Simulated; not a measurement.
# Counting the atoms in a cell of K₂Se

K₂Se (space group Fm3̄m, No. 225), a = 7.455 Å. The picture shows the structure after relaxing cell and atoms with LDA.

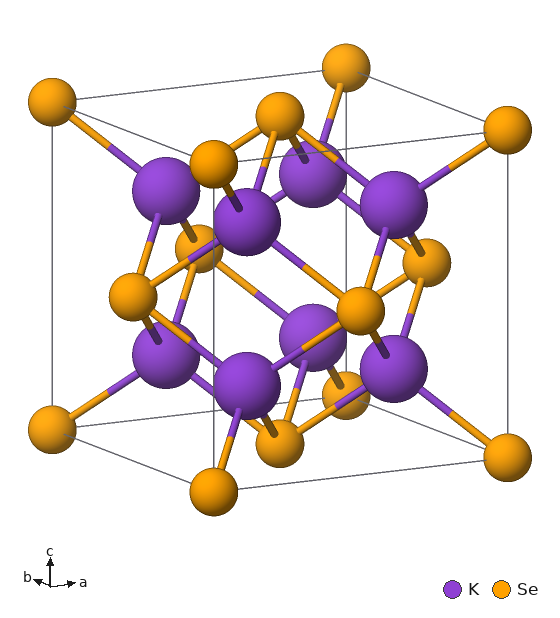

The picture shows more atoms than one cell owns: a corner is shared by eight cells, an edge by four and a face by two. That gives:

| element | place | drawn | share of each | atoms |
| --- | --- | --- | --- | --- |
| K | inside | 8 | 1 | 8 |
| Se | at a corner | 8 | 1/8 | 1 |
| Se | on a face | 6 | 1/2 | 3 |

So the cell holds 8 K and 4 Se, which is four formula units of K₂Se.

Its volume is 414.27 Å³ and the atoms in it weigh 628.67 u, so the density is 628.67 × 1.6605 / 414.27 = 2.52 g/cm³.

Measured cost: 2.1 s on 2 threads of Intel Xeon 6975P-C (Granite Rapids), shared host (cell relaxation, LDA, K2Se, 3 atoms, k-mesh 6×6×6, cutoff 420 eV).
